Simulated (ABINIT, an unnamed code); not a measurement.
# SiC (P6_3mc): one start, several treatments of the self-energy

How much does the gap of SiC (P6_3mc) depend on the approximation to the self-energy?

Main program and level: ABINIT 10.8.3; PBE and many-body steps on it, plane waves.

**Experimental background.**

- Gap 3.03 eV: indirect gap, experimental literature value; quoted from earlier experiment; bulk crystal (quoted in “Charge spill-out and work function of few-layer graphene on SiC(0001)”, 2018, arxiv:1806.04908).

- Gap 3 eV: optical absorption onset, approximate; UV-Vis-NIR transmission; bulk crystal (400 micron semi-insulating 6H-SiC wafer) (“Effects of energetic ion irradiation on WSe2/SiC heterostructures”, 2017, pmc:5482891).

- Gap 3.02 eV: band gap at cryogenic temperature; bulk crystal (literature value) (quoted in “Silicon carbide diodes for neutron detection”, 2020, arxiv:2009.14696).

This is a report of a sequence of runs, with most program output left out.

## 1. Set-up

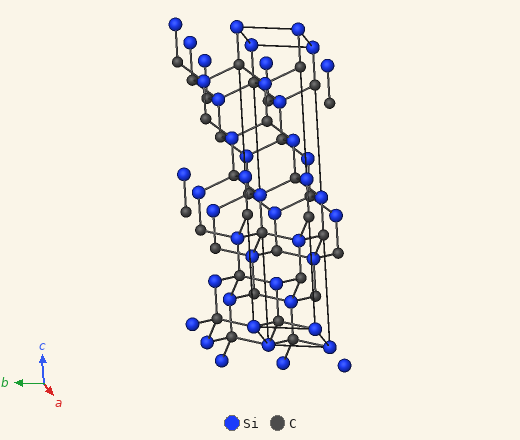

The starting structure, seen from a free direction (silicon blue, carbon dark grey). 2×2×1 cells are drawn. Bonds to atoms that aren't drawn are left out. Some periodic images of atoms are drawn too.

Coordinates:

```cif
data_structure
_symmetry_space_group_name_H-M 'P 1'
_symmetry_Int_Tables_number 1
_cell_length_a 3.0766
_cell_length_b 3.0766
_cell_length_c 15.0981
_cell_angle_alpha 90.000
_cell_angle_beta 90.000
_cell_angle_gamma 120.000
_cell_volume 123.77
loop_
_atom_site_label
_atom_site_type_symbol
_atom_site_fract_x
_atom_site_fract_y
_atom_site_fract_z
_atom_site_occupancy
Si1 Si 0.33333 0.66667 0.83299 1
Si2 Si 0.66667 0.33333 0.33299 1
Si3 Si 0.66667 0.33333 0.66650 1
Si4 Si 0.33333 0.66667 0.16650 1
Si5 Si 0.00000 0.00000 0.49973 1
Si6 Si 0.00000 0.00000 0.99973 1
C7 C 0.00000 0.00000 0.87437 1
C8 C 0.00000 0.00000 0.37437 1
C9 C 0.33333 0.66667 0.70800 1
C10 C 0.66667 0.33333 0.20800 1
C11 C 0.66667 0.33333 0.54152 1
C12 C 0.33333 0.66667 0.04152 1
```

The cell and positions are those that the Materials Project relaxed with its own functionals (PBE, PBE+U or r2SCAN), kept fixed.

## 2. Empty states on the mesh, 6×6×1 mesh, 898 bands

This step: ABINIT 10.8.3; DFT, PBE, plane waves, norm-conserving pseudopotentials.

The sums over transitions need many empty states on a uniform mesh; this step solves for them.

Input file run.abi:

```
acell 3*1.0 Angstrom
rprim 
  3.076621010229 -0.000000000007 0.000000000000
  -1.538310505109 2.664431952678 0.000000000000
  0.000000000000 0.000000000000 15.098084320000
ntypat 2
znucl 14 6
natom 12
typat 1 1 1 1 1 1 2 2 2 2 2 2
xred 
  0.333333333333 0.666666666667 0.832986150000
  0.666666666667 0.333333333333 0.332986150000
  0.666666666667 0.333333333333 0.666500600000
  0.333333333333 0.666666666667 0.166500600000
  0.000000000000 0.000000000000 0.499729420000
  0.000000000000 0.000000000000 0.999729420000
  0.000000000000 0.000000000000 0.874366410000
  0.000000000000 0.000000000000 0.374366410000
  0.333333333333 0.666666666667 0.707996780000
  0.666666666667 0.333333333333 0.207996780000
  0.666666666667 0.333333333333 0.541521640000
  0.333333333333 0.666666666667 0.041521640000
pp_dirpath "pseudos"
pseudos "Si.upf, C.upf"
ecut 37
ngkpt 6 6 1
nshiftk 1
shiftk 0 0 0
kptopt 1
chksymbreak 0
iscf -2
irdden 1
istwfk *1
nband 898
nbdbuf 80
tolwfr 1e-09
nstep 60
prtvol 0
indata_prefix "in"
outdata_prefix "out"
tmpdata_prefix "tmp"
```

Run with:

```sh
$ OMP_NUM_THREADS=1 mpirun -n 16 abinit run.abi > log
```

The job ended after 21 min (16 MPI ranks of AMD EPYC 7R43, shared host; peak memory 2.5 GiB).

This step gave:

| Quantity | Value |
| --- | --- |
| gap | 2.027 eV |
| k of the valence top | 0, 0, 0 |
| k of the conduction bottom | 0.5, 0, 0 |
| least direct gap | 3.130 eV |
| k points computed | 7 |
| lowest point of the top converged band, above the valence top | 181.4774 eV |

On this mesh the gap is 2.027 eV.

The density comes from a self-consistent run that is not shown.

## 3. Screening, 6×6×1 mesh, 348 bands, screening to 176.9 eV

The RPA dielectric matrix is built and inverted for each q.

This step: RPA screening on PBE, plane waves, norm-conserving pseudopotentials.

run.abi, as its differences from that of step 2:

```diff
@@ -30,10 +30,11 @@
 chksymbreak 0
-iscf -2
-irdden 1
 istwfk *1
-nband 898
-nbdbuf 80
-tolwfr 1e-09
-nstep 60
-prtvol 0
+occopt 1
+irdwfk 1
+optdriver 3
+nband 348
+ecuteps 6.5
+inclvkb 2
+awtr 1
+symchi 1
 indata_prefix "in"
```

Run time: 2 min. Hardware: 16 MPI ranks; peak memory 7.5 GiB.

Numbers from this step:

| Property | Result |
| --- | --- |
| ε∞ with local fields, on this mesh, along the program's q direction | 6.959 |
| the same without local fields | 7.614 |
| plasma frequency | 23.12 eV |
| plane waves in the screening matrix | 675 |

Local fields lower ε∞ by 9 %. On a Γ-centred mesh this coarse the value itself is usually too large, while a short band sum pulls it down.

## 4. G0W0, Godby-Needs plasmon pole

The self-energy is evaluated for the states that the input lists, and the levels follow from it, in one-shot runs by the linearised quasiparticle equation.

This step: G0W0 on PBE, plane waves, norm-conserving pseudopotentials.

run.abi, as its differences from that of step 3:

```diff
@@ -33,8 +33,17 @@
 irdwfk 1
-optdriver 3
+optdriver 4
 nband 348
+gwcalctyp 0
+ecutsigx 37
+symsigma 1
+nkptgw 2
+kptgw 
+  0.0000000000 0.0000000000 0.0000000000
+  0.5000000000 0.0000000000 0.0000000000
+bdgw 
+  23 26
+  23 26
 ecuteps 6.5
-inclvkb 2
-awtr 1
-symchi 1
+irdscr 1
+ppmodel 1
 indata_prefix "in"
```

The job ended after 42 s (16 MPI ranks; peak memory 7.1 GiB).

Numbers from this step:

* G0W0 gap on the points computed: 2.712 eV
* starting gap on the mesh: 2.027 eV
* k of the valence top: 0, 0, 0
* k of the conduction bottom: 0.5, 0, 0
* Z at the valence top: 0.793
* Z at the conduction bottom: 0.817
* least direct G0W0 gap on the computed points: 3.960 eV

The gap on the mesh goes from 2.03 eV to 2.71 eV, a correction of +0.69 eV.

## 5. G0W0, Hybertsen-Louie plasmon pole

run.abi, as its differences from that of step 4:

```diff
@@ -47,3 +47,3 @@
 irdscr 1
-ppmodel 1
+ppmodel 2
 indata_prefix "in"
```

The job ended after 71 s (16 MPI ranks; peak memory 6.4 GiB; 19 min of CPU time).

This step gave:

| Property | Result |
| --- | --- |
| G0W0 gap on the points computed | 2.775 eV |
| starting gap on the mesh | 2.027 eV |
| k of the valence top | 0, 0, 0 |
| k of the conduction bottom | 0.5, 0, 0 |
| Z at the valence top | 0.817 |
| Z at the conduction bottom | 0.836 |
| least direct G0W0 gap on the computed points | 4.036 eV |

Against G0W0 in ABINIT (6×6×1 mesh, 348 bands, screening to 176.9 eV, Godby-Needs plasmon pole), the gap moves by +0.063 eV.

## 6. G0W0, von der Linden-Horsch plasmon pole

run.abi, as its differences from that of step 5:

```diff
@@ -47,3 +47,3 @@
 irdscr 1
-ppmodel 2
+ppmodel 3
 indata_prefix "in"
```

Wall time 52 s (16 MPI ranks); peak memory 5.5 GiB; 14 min of CPU time.

This step gave:

* G0W0 gap on the points computed: 2.677 eV
* starting gap on the mesh: 2.027 eV
* k of the valence top: 0, 0, 0
* k of the conduction bottom: 0.5, 0, 0
* least direct G0W0 gap on the computed points: 3.956 eV

Against G0W0 in ABINIT (6×6×1 mesh, 348 bands, screening to 176.9 eV, Godby-Needs plasmon pole), the gap moves by −0.035 eV.

## 7. One-shot COHSEX

This step: one-shot COHSEX on PBE, plane waves, norm-conserving pseudopotentials.

run.abi, as its differences from that of step 6:

```diff
@@ -35,3 +35,3 @@
 nband 348
-gwcalctyp 0
+gwcalctyp 7
 ecutsigx 37
@@ -47,3 +47,2 @@
 irdscr 1
-ppmodel 3
 indata_prefix "in"
```

Wall time 13 s (16 MPI ranks); peak memory 2.5 GiB.

This step gave:

- quasiparticle gap on the points computed: 3.732 eV
- starting gap on the mesh: 2.027 eV
- k of the valence top: 0, 0, 0
- k of the conduction bottom: 0.5, 0, 0
- least direct quasiparticle gap on the computed points: 4.962 eV

Against G0W0 in ABINIT (6×6×1 mesh, 348 bands, screening to 176.9 eV, Godby-Needs plasmon pole), the gap moves by +1.020 eV.

## 8. One-shot Hartree-Fock

This step: one-shot Hartree-Fock on PBE, plane waves, norm-conserving pseudopotentials.

run.abi, as its differences from that of step 7:

```diff
@@ -34,4 +34,4 @@
 optdriver 4
-nband 348
-gwcalctyp 7
+nband 28
+gwcalctyp 5
 ecutsigx 37
@@ -45,4 +45,4 @@
   23 26
-ecuteps 6.5
-irdscr 1
+ixc_sigma 40
+fftgw 31
 indata_prefix "in"
```

It took 12 s on 16 MPI ranks; peak memory 2.2 GiB; 3.1 min of CPU time.

This step gave:

| Quantity | Value |
| --- | --- |
| quasiparticle gap on the points computed | 8.859 eV |
| starting gap on the mesh | 2.027 eV |
| k of the valence top | 0, 0, 0 |
| k of the conduction bottom | 0.5, 0, 0 |
| least direct quasiparticle gap on the computed points | 10.43 eV |

Against G0W0 in ABINIT (6×6×1 mesh, 348 bands, screening to 176.9 eV, Godby-Needs plasmon pole), the gap moves by +6.147 eV.

## 9. Screening, 6×6×1 mesh, 348 bands, screening to 176.9 eV

This step: RPA screening on PBE, plane waves, norm-conserving pseudopotentials.

run.abi, as its differences from that of step 8:

```diff
@@ -33,16 +33,14 @@
 irdwfk 1
-optdriver 4
-nband 28
-gwcalctyp 5
-ecutsigx 37
-symsigma 1
-nkptgw 2
-kptgw 
-  0.0000000000 0.0000000000 0.0000000000
-  0.5000000000 0.0000000000 0.0000000000
-bdgw 
-  23 26
-  23 26
-ixc_sigma 40
-fftgw 31
+optdriver 3
+nband 348
+ecuteps 6.5
+inclvkb 2
+awtr 1
+symchi 1
+gwcalctyp 2
+nfreqre 16
+freqremax 40 eV
+nfreqim 8
+spmeth 1
+nomegasf 120
 indata_prefix "in"
```

Run time: 8.8 min. Hardware: 16 MPI ranks; peak memory 12 GiB; 2.3 h of CPU time.

Numbers from this step:

- ε∞ with local fields, on this mesh, along the program's q direction: 6.993
- the same without local fields: 7.654
- plasma frequency: 23.12 eV
- plane waves in the screening matrix: 675

## 10. G0W0, contour deformation

This step: G0W0 on PBE, plane waves, norm-conserving pseudopotentials.

run.abi, as its differences from that of step 9:

```diff
@@ -33,14 +33,17 @@
 irdwfk 1
-optdriver 3
+optdriver 4
 nband 348
+gwcalctyp 2
+ecutsigx 37
+symsigma 1
+nkptgw 2
+kptgw 
+  0.0000000000 0.0000000000 0.0000000000
+  0.5000000000 0.0000000000 0.0000000000
+bdgw 
+  23 26
+  23 26
 ecuteps 6.5
-inclvkb 2
-awtr 1
-symchi 1
-gwcalctyp 2
-nfreqre 16
-freqremax 40 eV
-nfreqim 8
-spmeth 1
-nomegasf 120
+irdscr 1
+gwmem 01
 indata_prefix "in"
```

Elapsed: 38 s, on 16 MPI ranks; peak memory 6.5 GiB; 10 min of CPU time.

Numbers from this step:

| Item | Value |
| --- | --- |
| G0W0 gap on the points computed | 2.769 eV |
| starting gap on the mesh | 2.027 eV |
| k of the valence top | 0, 0, 0 |
| k of the conduction bottom | 0.5, 0, 0 |
| least direct G0W0 gap on the computed points | 4.006 eV |

Against G0W0 in ABINIT (6×6×1 mesh, 348 bands, screening to 176.9 eV, Godby-Needs plasmon pole), the gap moves by +0.057 eV.

## 11. Side by side

Times are wall times on 16 MPI ranks of AMD EPYC 7R43, shared host, good to a factor of about two. A run's time includes the screening step that it read.

| run | mesh | bands | screening cutoff (eV) | DFT gap (eV) | gap on the mesh (eV) | direct (eV) | ε∞ used | time |
| --- | --- | --- | --- | --- | --- | --- | --- | --- |
| G0W0, Godby-Needs plasmon pole | 6×6×1 | 348 | 176.9 | 2.027 | 2.712 | 3.960 | 6.96 | 2.7 min |
| G0W0, Hybertsen-Louie plasmon pole | 6×6×1 | 348 | 176.9 | 2.027 | 2.775 | 4.036 | 6.96 | 3.2 min |
| G0W0, von der Linden-Horsch plasmon pole | 6×6×1 | 348 | 176.9 | 2.027 | 2.677 | 3.956 | 6.96 | 2.8 min |
| one-shot COHSEX | 6×6×1 | 348 | 176.9 | 2.027 | 3.732 | 4.962 | 6.96 | 2.2 min |
| one-shot Hartree-Fock | 6×6×1 | - | - | 2.027 | 8.859 | 10.426 | - | 12 s |
| G0W0, contour deformation | 6×6×1 | 348 | 176.9 | 2.027 | 2.769 | 4.006 | 6.99 | 9.4 min |

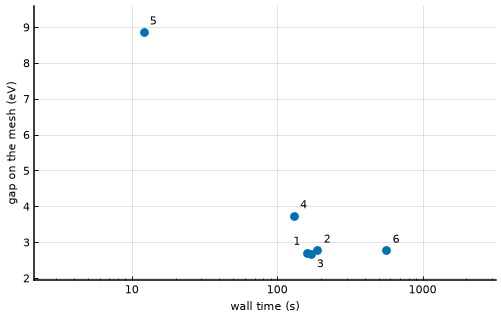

Result against wall time. Points are numbered: 1 G0W0, Godby-Needs plasmon ; 2 G0W0, Hybertsen-Louie plas; 3 G0W0, von der Linden-Horsc; 4 one-shot COHSEX; 5 one-shot Hartree-Fock; 6 G0W0, contour deformation.

## 12. Outcome

| Quantity | Value |
| --- | --- |
| G0W0, Godby-Needs plasmon pole | 2.712 eV |
| G0W0, Hybertsen-Louie plasmon pole | 2.775 eV |
| G0W0, von der Linden-Horsch plasmon pole | 2.677 eV |
| one-shot COHSEX | 3.732 eV |
| one-shot Hartree-Fock | 8.859 eV |
| G0W0, contour deformation | 2.769 eV |
| known limits | not at the basis limit; coarse k mesh |

**Reading.** G0W0, Hybertsen-Louie plasmon pole: +0.063 eV against G0W0, Godby-Needs plasmon pole. G0W0, von der Linden-Horsch plasmon pole: −0.035 eV against G0W0, Godby-Needs plasmon pole. One-shot COHSEX: +1.020 eV against G0W0, Godby-Needs plasmon pole. One-shot Hartree-Fock: +6.147 eV against G0W0, Godby-Needs plasmon pole. G0W0, contour deformation: +0.057 eV against G0W0, Godby-Needs plasmon pole. Bare exchange alone opens the gap to 8.86 eV; against G0W0, correlation takes back 6.15 eV. Static COHSEX lies above G0W0: it lacks the factor Z and overstates the Coulomb hole of the filled states. Against experiment, by G0W0, Godby-Needs plasmon pole: the gap of 2.71 eV lies −0.32 eV from the measured 3.03 eV (indirect, quoted 2018); the gap of 2.71 eV lies −0.29 eV from the measured 3 eV (optical, 2017); the gap of 2.71 eV lies −0.31 eV from the measured 3.02 eV (kind not stated, quoted 2020). An exciton line or allowed optical edge lies below the quasiparticle gap by the binding energy; a forbidden edge can push the onset above it. These are gaps on the mesh, at modest bands and cutoff. The calculation has static nuclei and no excitons; a measured gap holds zero-point and thermal motion, which mostly lowers it. Bands and cutoff are finite, so the gap is not at the basis limit. The miss can reach some tenths of an eV and take either sign; the mesh is an error of its own. In the G0W0 runs levels were corrected at 2 k points alone, so a gap called «on the mesh» is the least over those, and an edge elsewhere would be missed. The 6×6×1 mesh is coarse for this cell, which bears on the long-range parts of exchange and screening.

[Paths, hosts, dates, memory and timing lines, banners, echoed tables and standing remarks are left out of the program output.]

[Logs are printed without paths, hosts, clocks, repeated set-up lines and the standing remarks that a program may print on its own settings, such as how far it seeks lower states.]

[Runs of the session that timed out or met a known fault of the program may be left out.]

[Hosts, paths, dates, database ids (printed as entryN), source tags and the programs' standing remarks are cut or masked in the printed files.]

[G0W0 gaps are taken among the corrected bands and points alone; a level outside them can change the order at an edge.]

[Where the unnamed code stands beside ABINIT at settings called matched, ABINIT's density can come from a denser mesh and the files from another edition; pairs whose starting gaps differed by over 0.03 eV were left out, so agreement reads better than it is.]
